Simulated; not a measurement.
# Monte Carlo simulation of the spins in MnS

MnS, trigonal, space group R3̄m (No. 166), with a = 3.660 Å and c = 8.913 Å. Classical Heisenberg spins (432 of them), simulated by Monte Carlo with exchange couplings computed with PBEsol with a Hubbard term (U − J = 4.0 eV on Mn, a chosen value on which the result depends).

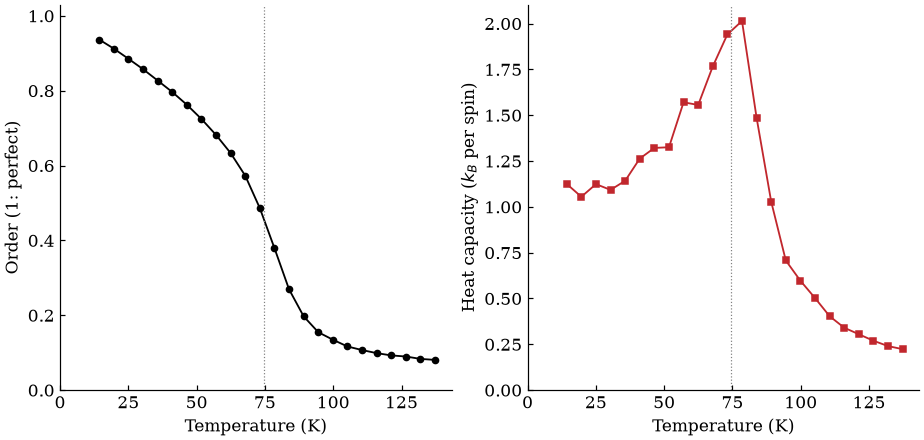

The heat capacity peaks near 74 K, where the antiferromagnetic order breaks down; the grid of temperatures makes this uncertain by some 5 K. Mean-field theory with the same couplings puts the transition at 117 K, about 60 % higher, because it leaves out the fluctuations of neighbouring spins. Couplings and temperature belong to the order that was computed; the real material may order differently. Above the peak a little order remains because the simulated piece of crystal is finite, and the scatter of the points is statistical. Towards low temperature the heat capacity tends to one k_B per spin, not to zero: the spins are classical vectors.

The structure is taken as given: this run doesn't tell whether it is the form that the compound takes at room conditions.

The run (SCF, exchange couplings and bands, from a saved state, PBEsol+U, spin-polarised, MnS, 4 atoms, k-mesh 10×10×10, cutoff 420 eV) took 7.5 min on 4 threads of Intel Xeon 6975P-C (Granite Rapids), shared host. The earlier runs whose files it reads are not counted.
